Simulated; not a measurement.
# Preparing B (R-3m) as a host crystal

Aim: the runs on the perfect crystal B (R-3m) that a defect calculation needs first.

Calculated with an electronic-structure code; plane-wave PAW DFPT, PBEsol; dielectric tensors, Born charges and zone-centre modes of the host; PAW set soft_1, in the first sound run; inputs show where later runs differ.

### 1. The structure

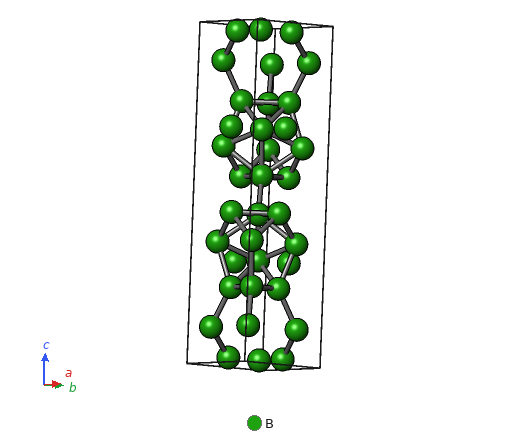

The cell as given, slightly off an axis (boron green). This picture shows the conventional cell, with its axes. Bonds to atoms that aren't drawn are left out.

### 2. Dielectric tensors of the host

The response to a uniform electric field gives the electronic dielectric tensor.

Contents of eps/input.yaml:

```yaml
crystal:
  lattice:
    - [2.4381439251, 1.4076630515, 4.1664330857]
    - [-2.4381439251, 1.4076630515, 4.1664330857]
    - [0.0, -2.8153261029, 4.1664330857]
  atoms:
    - { symbol: B, position: [0.010617143, 0.6538230172, 0.010617143] }
    - { symbol: B, position: [0.010617143, 0.010617143, 0.6538230172] }
    - { symbol: B, position: [0.6538230172, 0.010617143, 0.010617143] }
    - { symbol: B, position: [0.3461769828, 0.989382857, 0.989382857] }
    - { symbol: B, position: [0.989382857, 0.3461769828, 0.989382857] }
    - { symbol: B, position: [0.989382857, 0.989382857, 0.3461769828] }
    - { symbol: B, position: [0.2215883464, 0.6298081194, 0.2215883464] }
    - { symbol: B, position: [0.2215883464, 0.2215883464, 0.6298081194] }
    - { symbol: B, position: [0.6298081194, 0.2215883464, 0.2215883464] }
    - { symbol: B, position: [0.3701918806, 0.7784116536, 0.7784116536] }
    - { symbol: B, position: [0.7784116536, 0.3701918806, 0.7784116536] }
    - { symbol: B, position: [0.7784116536, 0.7784116536, 0.3701918806] }
basis:
  ecutwfc: 420
hamiltonian:
  xc: pbesol
  pseudopotentials: { kind: paw, paw: { folder: soft_1 }, xc_functional: pbe }
kpoints:
  mp_grid: { grid: [6, 6, 6] }
scf:
  occupations: { method: fixed }
  max_iter: 100
phonons:
  method: dfpt
  dielectric: true
  rigid_motions: translations
```

Run with:

```console
$ dft run input.yaml --threads 4 --pin off --max-ram 7536MiB --backend cpu --events-out ev --progress --plain --runs-dir out
```

Numbers of over 12 decimals in the logs are rounded to 6 here.

Log:

```text
[... repeated set-up lines and file paths are left out, and long positions are rounded to six places ...]
Engine: dft, aarch64-unknown-linux-gnu
Pseudopotentials: kind: paw
Pseudopotential: B, paw, valence charge 3, recommended cutoff 420 eV (normal), soft_1/B.paw
Functional definition: PBEsol
  exchange = pbesol_x
  correlation = pbesol_c
Crystal: 12 atoms, lattice volume = 85.797 Å³
Basis set: ecut = 420 eV, 1693 PW (Γ), exchange–correlation on 72×72×72 points (8 copies of the dense FFT grid, shifted against one another)
Bands: 30, of which v1, the nominal top of the filled ones, is band 18 counted from 1 (17 counted from 0)
Symmetry: 12 space group operations
k-points: 112 of 216 (irreducible under 1 space group operation, time reversal used)
Non-local potential: B, projectors of the file, l = 0: 2, l = 1: 2, l = 2: 1
PAW form: soft (Blöchl's): semilocal exchange-correlation on the pseudo side does not see the compensation charge
PAW frozen core: B, regenerated for the run's functional, and the local potential with it (the file was generated under x = pbe(κ = 0.804, μ = 0.219515), c = pbe(β = 0.066725))
PAW one-centre angular grid: B, 110 points (default); XC on 64 Gauss nodes
Initial density: superposition of atomic densities (chi_scale 0.1, normalization cell)
Initial wavefunctions: pseudopotential atomic-orbital guess
Functional: x = pbesol(κ = 0.804, μ = 0.123457), c = pbesol(β = 0.046)
SCF iter   1: F=—  HF=-1836.366046 eV  |F-HF|=—  |Δ(HF+E_count)|=         —  Δρ=9.48e-2  dr2=1.18e1  ethr=3.10e-3  ⟨swp⟩=5.0  Hψ=15460  notcnv=0  defer=1049
preconditioner: auto → none  [insulator: Δε(μ)=1.844 eV  Ē_g=12.943 eV  n_scr=14 (ndim 8)  ℏωp=24.1 eV  f_vac=0.000  ε∞_Penn≈4.5]
SCF iter   2: F=—  HF=-1832.428251 eV  |F-HF|=—  |Δ(HF+E_count)|=    3.94e0  Δρ=3.51e-2  dr2=1.24e0  ethr=3.10e-3  ⟨swp⟩=3.0  Hψ=7255  notcnv=0  defer=1045
SCF iter   3: F=—  HF=-1832.086550 eV  |F-HF|=—  |Δ(HF+E_count)|=   3.42e-1  Δρ=1.45e-2  dr2=2.03e-1  ethr=3.10e-3  ⟨swp⟩=2.8  Hψ=6307  notcnv=0  defer=1064
SCF iter   4: F=—  HF=-1832.037051 eV  |F-HF|=—  |Δ(HF+E_count)|=   4.95e-2  Δρ=3.16e-3  dr2=1.30e-2  ethr=5.64e-4  ⟨swp⟩=2.1  Hψ=4328  notcnv=0  defer=1117
SCF iter   5: F=—  HF=-1832.034151 eV  |F-HF|=—  |Δ(HF+E_count)|=   2.90e-3  Δρ=9.11e-4  dr2=3.60e-4  ethr=3.61e-5  ⟨swp⟩=2.3  Hψ=5613  notcnv=0  defer=1116
SCF iter   6: F=—  HF=-1832.034289 eV  |F-HF|=—  |Δ(HF+E_count)|=   1.38e-4  Δρ=9.85e-5  dr2=3.45e-6  ethr=9.99e-7  ⟨swp⟩=2.5  Hψ=4983  notcnv=0  defer=1116
SCF iter   7: F=—  HF=-1832.034295 eV  |F-HF|=—  |Δ(HF+E_count)|=   5.98e-6  Δρ=1.50e-5  dr2=7.01e-8  ethr=9.57e-9  ⟨swp⟩=2.0  Hψ=4466  notcnv=0  defer=1085
SCF iter   8: F=—  HF=-1832.034295 eV  |F-HF|=—  |Δ(HF+E_count)|=   1.25e-7  Δρ=1.85e-6  dr2=1.17e-9  ethr=1.95e-10  ⟨swp⟩=2.1  Hψ=4465  notcnv=0  defer=1085
SCF iter   9: F=-1832.034295 eV  HF=-1832.034295 eV  |F-HF|=1.02e-11  |Δ(HF+E_count)|=   1.39e-9  Δρ=1.15e-7  dr2=9.19e-12  ethr=1.00e-12  ⟨swp⟩=14.8  Hψ=24836  notcnv=0
SCF 1 converged in 9 iterations: F = -1832.034295 eV  dr2 = 9.19e-12
  greatest PAW one-centre occupation: 0.546 electrons in one spin orbital (limit 2), on the B atom at site 4 (counted from 0), in its partial waves of l = 0
NSCF: frozen V_eff on 6 k-points
DFPT response loops at Γ: preconditioner auto → none (the input reference at scf.mixing.eps_inf says where Resta's filter doesn't serve); β = 0.50; Broyden in place of MSR1
── the response to a field inside a basis, on 6×6×6 k-points: an SCF that follows is theirs, and a resumed run solves both again ──
Bands: 19, of which v1, the nominal top of the filled ones, is band 18 counted from 1 (17 counted from 0)
k-points: 28 of 216
Initial density: handed on by an earlier stage of this run
Initial wavefunctions: pseudopotential atomic-orbital guess (no wavefunctions were taken with the density)
Eigensolver: Dense (28 Hₖ)
SCF iter   1: F=—  HF=-1832.023715 eV  |F-HF|=—  |Δ(HF+E_count)|=         —  Δρ=1.61e-4  dr2=3.66e-6  ethr=1.00e-1
SCF iter   2: F=—  HF=-1832.023718 eV  |F-HF|=—  |Δ(HF+E_count)|=   3.02e-6  Δρ=8.09e-5  dr2=9.19e-7  ethr=1.02e-8
SCF iter   3: F=-1832.023719 eV  HF=-1832.023719 eV  |F-HF|=3.73e-9  |Δ(HF+E_count)|=   1.05e-6  Δρ=1.49e-6  dr2=4.58e-9  ethr=2.55e-9
SCF 1 converged in 3 iterations: F = -1832.023719 eV  dr2 = 4.58e-9
DFPT response loops at Γ: mixed as the last ones told, above
WARN: field response: ε∞ stands inside a basis, on 6×6×6 points; [...]
SCF converged after 9 iterations
Free energy (F): -1832.034295 eV
Harris-Foulkes:  -1832.034295 eV  (|F-HF|=1.02e-11)
Internal energy: -1832.034295 eV  (E = F + TS)
E sigma→0 (E₀):  -1832.034295 eV
Fermi energy:    9.231273 eV
--- Per-component energies (eV) ---
  E_band       = 95.094658
  E_kinetic    = 604.670349
  E_local      = -325.308128  (includes V_loc(G=0)·N_el)
  E_nonlocal   = 94.087546
  E_hartree    = 109.808787
  E_xc         = -394.797390
  E_vxc        = -466.504955  (∫ρ·V_xc dr)
  E_paw        = -900.611721  (= ΣΔE_a)
  E_vpaw       = -31.467787  (= ΣTr[D̂ρ^β])
  E_aug_tail   = 0.000081  (compensation charges beyond the density's cutoff)
  E_ewald      = -1020.060350
  E_core_change = 0.176531  (= ΣΔE_core)
  E_smearing   = -0.000000  (= −TS)
  E_closure    = -0.000000  (closes the sum)
  Σ components = -1832.034295   (vs F -1832.034295, Δ=0.00e0)
--- Band table (eV; the first three rows and the last of 112) ---
  k-point 0: bands = ["-7.1023", "-1.2850", "-1.0279", "-1.0279", [... 22 left out ...] "18.3047", "19.0345", "19.0345", "19.4465"]
  k-point 1: bands = ["-6.9448", "-2.2129", "-1.3693", "-1.2803", [... 22 left out ...] "17.6703", "17.7203", "18.2207", "18.8476"]
  [... further k-points left out ...]
--- Phonons (Γ-DFPT): 4 representative perturbations + reference, on 112 of 216 k-points (Σ response iterations 12) ---
  k mesh reduced under 1 symmetry operation, with k and −k counted as one. Each operation leaves every solved perturbation unchanged. A smaller set is not considered because the run solves the response to a homogeneous field
  ASR residual: 2.217e-5 → 0.000e0 eV/Å²; symmetrization residual: 1.103e-6 eV/Å²
  ASR residual per site (eV/Å²): 1.20e-5 1.76e-5 1.20e-5 1.20e-5 1.20e-5 1.76e-5 1.47e-5 2.22e-5 1.47e-5 1.47e-5 1.47e-5 2.22e-5
  Γ frequencies (cm⁻¹): 0.00 0.00 0.00 489.77 489.94 511.69 511.69 564.99 564.99 598.85 598.85 602.85 602.85 701.87 706.80 706.80 723.23 723.23 725.44 781.09 781.09 798.35 804.39 804.39 806.38 808.08 813.51 813.51 825.70 882.37 882.37 938.69 940.61 1126.42 [...]
  ε∞ (high-frequency dielectric tensor):
       10.400998     0.000000     0.000000
        0.000000    10.400998    -0.000000
        0.000000    -0.000000     7.740906
  ε⁰ (static dielectric tensor: ions relaxed, cell fixed):
       10.574997    -0.000000     0.000000
       -0.000000    10.574997    -0.000000
        0.000000    -0.000000     7.780951
  ε⁰ − ε∞ (ionic part):
        0.173999    -0.000000     0.000000
       -0.000000     0.173999    -0.000000
        0.000000    -0.000000     0.040046
  softest optical mode at Γ: 489.77 cm⁻¹; the repairs (sum rule, projections) moved no ω² at Γ by more than (1.28 cm⁻¹)²
  Born effective charges Z* (e; rows j = field, columns β = displacement):
    site 0:
        -0.26245   -0.03316   -0.01907
        -0.03316   -0.30074    0.01101
        -0.27059    0.15623    0.04136
    site 1:
        -0.31988   -0.00000   -0.00000
         0.00000   -0.24330   -0.02202
         0.00000   -0.31245    0.04136
    site 2:
        -0.26245    0.03316    0.01907
         0.03316   -0.30074    0.01101
         0.27059    0.15623    0.04136
    site 3:
        -0.26245    0.03316    0.01907
         0.03316   -0.30074    0.01101
         0.27059    0.15623    0.04136
    site 4:
        -0.26245   -0.03316   -0.01907
        -0.03316   -0.30074    0.01101
        -0.27059    0.15623    0.04136
    site 5:
        -0.31988    0.00000    0.00000
         0.00000   -0.24330   -0.02202
         0.00000   -0.31245    0.04136
    site 6:
         0.46357   -0.31518    0.02821
        -0.31518    0.09962   -0.01629
        -0.05521    0.03188   -0.04136
    site 7:
        -0.08235    0.00000   -0.00000
         0.00000    0.64554    0.03258
         0.00000   -0.06375   -0.04136
    site 8:
         0.46357    0.31518   -0.02821
         0.31518    0.09962   -0.01629
         0.05521    0.03188   -0.04136
    site 9:
         0.46357    0.31518   -0.02821
         0.31518    0.09962   -0.01629
         0.05521    0.03188   -0.04136
    site 10:
         0.46357   -0.31518    0.02821
[...]
site 11:
[...]
Z* charge neutrality: 8.277e-3 e pre-enforcement
  solved inside a basis spanned on kpoints, on 6×6×6 k-points, its susceptibility summed on 10×10×10: ε∞ is read to err by 4.2e-2, Z* by 5.0e-3 e (field_mesh: kpoints solves on kpoints); Z* is corrected for what the basis lacks
  optical modes at Γ without the LO–TO term, one row a degenerate level:
      ω (cm⁻¹)  modes    IR ((D/Å)²/amu)
[...]
optical modes at Γ + LO–TO along q̂ = [1.0000, 0.0000, 0.0000]:
      ω (cm⁻¹)  modes    IR ((D/Å)²/amu)
[...]
optical modes at Γ + LO–TO along q̂ = [0.0000, 1.0000, 0.0000]:
      ω (cm⁻¹)  modes    IR ((D/Å)²/amu)
[...]
optical modes at Γ + LO–TO along q̂ = [0.0000, 0.0000, 1.0000]:
      ω (cm⁻¹)  modes    IR ((D/Å)²/amu)
[...]
781.09      2             0.0000
        798.35      1             0.0000
        804.39      2             0.1043
        806.74      1             0.1795
        808.08      1             0.0000
        813.51      2             2.8981
        825.75      1             0.0250
        882.37      2             0.0000
        940.61      1             0.0000
        940.63      1             1.1415
       1126.42      2             0.0000
       1179.98      1             0.0000
```

Run time: 78 s. Hardware: 4 threads of Arm Neoverse V1, shared host; peak memory 1.4 GiB; 4.9 min of CPU time.

Electronic dielectric tensor:

```
10.40  0.00  0.00
 0.00 10.40  0.00
 0.00  0.00  7.74
```

Static dielectric tensor:

```
10.57  0.00  0.00
 0.00 10.57  0.00
 0.00  0.00  7.78
```

The principal values of the electronic dielectric tensor are 7.74, 10.40 and 10.40. The principal values of the static dielectric tensor are 7.78, 10.57 and 10.57.

### 3. Primitive cell on a dense mesh

A dense mesh gives the host's converged energy, against which the supercell's sampling is tested.

This step: plane-wave PAW DFT, PBEsol; single point of the host's primitive cell on a dense mesh; PAW set soft_1.

dense/input.yaml, as its differences from eps/input.yaml of step 2:

```diff
@@ -20,2 +20,3 @@
   ecutwfc: 420
+  xc_grid: 2
 hamiltonian:
@@ -24,9 +25,5 @@
 kpoints:
-  mp_grid: { grid: [6, 6, 6] }
+  mp_grid: { grid: [7, 7, 7] }
 scf:
-  occupations: { method: fixed }
-  max_iter: 100
-phonons:
-  method: dfpt
-  dielectric: true
-  rigid_motions: translations
+  occupations: { method: fermi_dirac, width: 0.01 }
+  max_iter: 80
```

Log:

```text
[...]
Crystal: 12 atoms, lattice volume = 85.797 Å³
Basis set: ecut = 420 eV, 1693 PW (Γ), exchange–correlation on 72×72×72 points (8 copies of the dense FFT grid, shifted against one another)
Bands: 30, of which v1, the nominal top of the filled ones, is band 18 counted from 1 (17 counted from 0)
Symmetry: 12 space group operations
[...]
k-points: 44 of 343
[...]
SCF iter   1: F=—  HF=-1836.366244 eV  |F-HF|=—  |Δ(HF+E_count)|=         —  Δρ=9.48e-2  dr2=1.18e1  ethr=3.10e-3  ⟨swp⟩=6.9  Hψ=6613  notcnv=0  defer=72
[...]
SCF iter   5: F=—  HF=-1832.033897 eV  |F-HF|=—  |Δ(HF+E_count)|=   2.96e-3  Δρ=9.17e-4  dr2=3.59e-4  ethr=3.68e-5  ⟨swp⟩=2.5  Hψ=2203  notcnv=0  defer=103
automatic band count: iteration 5 solves 26 bands in place of 30: the levels show a gap, and the empty bands left out lie too high to hold charge; the band table lists the bands solved (type scf.n_extra_bands for more)
SCF iter   6: F=—  HF=-1832.034038 eV  |F-HF|=—  |Δ(HF+E_count)|=   1.40e-4  Δρ=9.97e-5  dr2=3.74e-6  ethr=9.97e-7  ⟨swp⟩=2.2  Hψ=2009  notcnv=0  defer=103
[...]
SCF iter   8: F=-1832.034046 eV  HF=-1832.034046 eV  |F-HF|=1.10e-9  |Δ(HF+E_count)|=   1.18e-7  Δρ=1.70e-6  dr2=9.62e-10  ethr=2.06e-10  ⟨swp⟩=1.0  Hψ=2988  notcnv=0
SCF 1 converged in 8 iterations: F = -1832.034046 eV  dr2 = 9.62e-10
[...]
SCF converged after 8 iterations
Free energy (F): -1832.034046 eV
[...]
Internal energy: -1832.034046 eV  (E = F + TS)
E sigma→0 (E₀):  -1832.034046 eV
Fermi energy:    9.893785 eV
[...]
```

It took 2 s on 4 threads; peak memory 0.4 GiB.

### 4. Self-consistent run

This step: plane-wave PAW DFT, PBEsol; single point of the defect-free supercell, a test of its k-points; PAW set soft_1.

System of this step: B (R-3m). The cell holds 96 atoms: 96 B. Its edges and angles: a = 10.057 Å, b = 10.057 Å, c = 10.057 Å, α = 58.0°, β = 58.0°, γ = 58.0°.

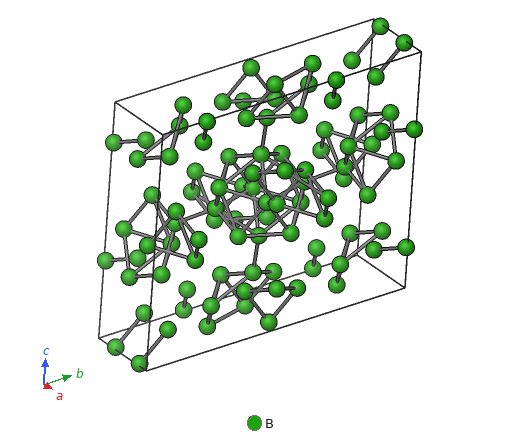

The cell of this step (boron green).

Contents of pristine.sampling/input.yaml:

```yaml
crystal:
  lattice:
    - [4.8762878501, 2.8153261029, 8.3328661714]
    - [-4.8762878501, 2.8153261029, 8.3328661714]
    - [0.0, -5.6306522058, 8.3328661714]
  atoms:
    - { symbol: B, position: [0.0053085715, 0.3269115086, 0.0053085715] }
    - { symbol: B, position: [0.0053085715, 0.0053085715, 0.3269115086] }
    - { symbol: B, position: [0.3269115086, 0.0053085715, 0.0053085715] }
    - { symbol: B, position: [0.1730884914, 0.4946914285, 0.4946914285] }
    - { symbol: B, position: [0.4946914285, 0.1730884914, 0.4946914285] }
    - { symbol: B, position: [0.4946914285, 0.4946914285, 0.1730884914] }
    - { symbol: B, position: [0.1107941732, 0.3149040597, 0.1107941732] }
    - { symbol: B, position: [0.1107941732, 0.1107941732, 0.3149040597] }
    - { symbol: B, position: [0.3149040597, 0.1107941732, 0.1107941732] }
    - { symbol: B, position: [0.1850959403, 0.3892058268, 0.3892058268] }
    - { symbol: B, position: [0.3892058268, 0.1850959403, 0.3892058268] }
    - { symbol: B, position: [0.3892058268, 0.3892058268, 0.1850959403] }
    - { symbol: B, position: [0.0053085715, 0.3269115086, 0.5053085715] }
    - { symbol: B, position: [0.0053085715, 0.0053085715, 0.8269115086] }
    - { symbol: B, position: [0.3269115086, 0.0053085715, 0.5053085715] }
    - { symbol: B, position: [0.1730884914, 0.4946914285, 0.9946914285] }
    - { symbol: B, position: [0.4946914285, 0.1730884914, 0.9946914285] }
    - { symbol: B, position: [0.4946914285, 0.4946914285, 0.6730884914] }
    - { symbol: B, position: [0.1107941732, 0.3149040597, 0.6107941732] }
    - { symbol: B, position: [0.1107941732, 0.1107941732, 0.8149040597] }
    - { symbol: B, position: [0.3149040597, 0.1107941732, 0.6107941732] }
    - { symbol: B, position: [0.1850959403, 0.3892058268, 0.8892058268] }
    - { symbol: B, position: [0.3892058268, 0.1850959403, 0.8892058268] }
    - { symbol: B, position: [0.3892058268, 0.3892058268, 0.6850959403] }
    - { symbol: B, position: [0.0053085715, 0.8269115086, 0.0053085715] }
    - { symbol: B, position: [0.0053085715, 0.5053085715, 0.3269115086] }
    - { symbol: B, position: [0.3269115086, 0.5053085715, 0.0053085715] }
    - { symbol: B, position: [0.1730884914, 0.9946914285, 0.4946914285] }
    - { symbol: B, position: [0.4946914285, 0.6730884914, 0.4946914285] }
    - { symbol: B, position: [0.4946914285, 0.9946914285, 0.1730884914] }
[... 60 atom lines left out ...]
    - { symbol: B, position: [0.6107941732, 0.8149040597, 0.6107941732] }
    - { symbol: B, position: [0.6107941732, 0.6107941732, 0.8149040597] }
    - { symbol: B, position: [0.8149040597, 0.6107941732, 0.6107941732] }
    - { symbol: B, position: [0.6850959403, 0.8892058268, 0.8892058268] }
    - { symbol: B, position: [0.8892058268, 0.6850959403, 0.8892058268] }
    - { symbol: B, position: [0.8892058268, 0.8892058268, 0.6850959403] }
basis:
  ecutwfc: 420
  xc_grid: 2
hamiltonian:
  xc: pbesol
  pseudopotentials: { kind: paw, paw: { folder: soft_1 }, xc_functional: pbe }
kpoints:
  mp_grid: { grid: [1, 1, 1], shift: [0.25, 0.25, 0.25] }
scf:
  occupations: { method: fermi_dirac, width: 0.01 }
  max_iter: 80
```

Log:

```text
[...]
Crystal: 96 atoms, lattice volume = 686.379 Å³
Basis set: ecut = 420 eV, 13449 PW (Γ), exchange–correlation on 144×144×144 points (8 copies of the dense FFT grid, shifted against one another)
Bands: 240, of which v1, the nominal top of the filled ones, is band 144 counted from 1 (143 counted from 0)
Symmetry: 96 space group operations
[...]
k-points: 1
[...]
SCF iter   1: F=—  HF=-14689.562908 eV  |F-HF|=—  |Δ(HF+E_count)|=         —  Δρ=9.48e-2  dr2=9.40e1  ethr=3.10e-3  ⟨swp⟩=5.0  Hψ=1076  notcnv=0  defer=25
[...]
SCF iter   8: F=-14655.379404 eV  HF=-14655.379404 eV  |F-HF|=1.03e-9  |Δ(HF+E_count)|=   2.97e-7  Δρ=9.45e-7  dr2=6.11e-9  ethr=1.71e-10  ⟨swp⟩=1.0  Hψ=446  notcnv=0
SCF 1 converged in 8 iterations: F = -14655.379404 eV  dr2 = 6.11e-9
[...]
SCF converged after 8 iterations
Free energy (F): -14655.379404 eV
[...]
Internal energy: -14655.379404 eV  (E = F + TS)
E sigma→0 (E₀):  -14655.379404 eV
Fermi energy:    9.897005 eV
[...]
```

It took 7 s on 4 threads; peak memory 1.4 GiB; 25 s of CPU time.

This step gave:

```yaml
energy_over_dense_mesh: 0.009302 eV/atom
```

(Continued in part 2 of 3.)

[Logs are printed without paths, hosts, clocks, repeated set-up lines and the standing remarks that a program may print on its own settings, such as how far it seeks lower states.]

[Hosts, paths, dates, database ids (printed as entryN), source tags and the programs' standing remarks are cut or masked in the printed files.]

[Runs of the host that timed out are not shown.]

[For some hosts the program warned that the k-mesh of the response run may be too coarse for force constants and the static dielectric constant; such warnings are not always shown.]
